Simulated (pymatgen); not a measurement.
# Site occupancy in a powder pattern: As for Sb in IrSbS

IrSbS in the cubic space group P2₁3; a = 6.074 Å (computed by DFT). Kinematic patterns for neutrons of 1.909 Å, with 50 % of the Sb atoms replaced at random by As. Each pattern is scaled to its strongest line.

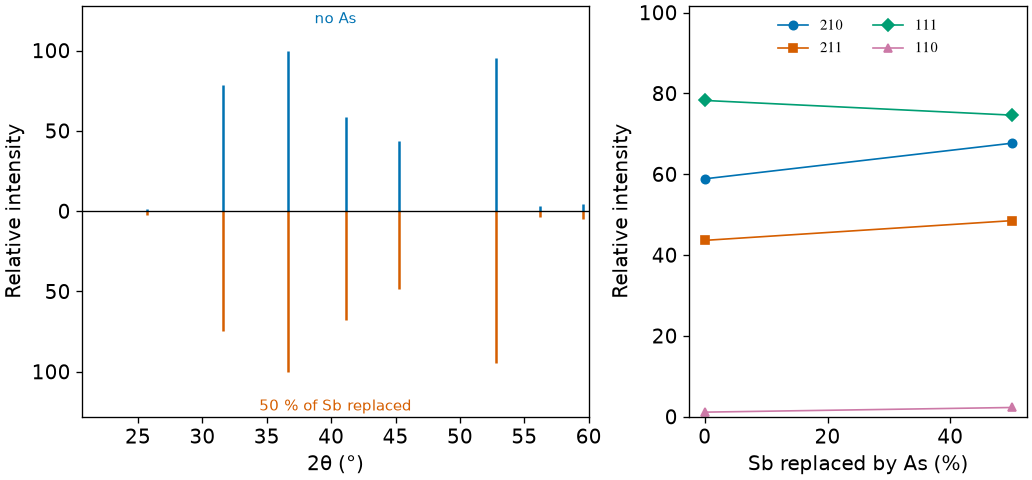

(210) at 41.14° changes most, from 59 % of the strongest line to 68 %. For neutrons Sb has a scattering length of 5.6 fm and As one of 6.6 fm, so the site's average goes to 6.1 fm. The cell was kept fixed, so the lines stay where they are; in a real solid solution the lattice constants would change too and shift them. The run says nothing on whether this crystal structure is the stable one.

Measured cost of the runs behind these results (pymatgen, neutron powder pattern, SbIrS): 2 runs, 1.2 to 1.3 s each, on 1 thread of Arm Neoverse V2, shared host.
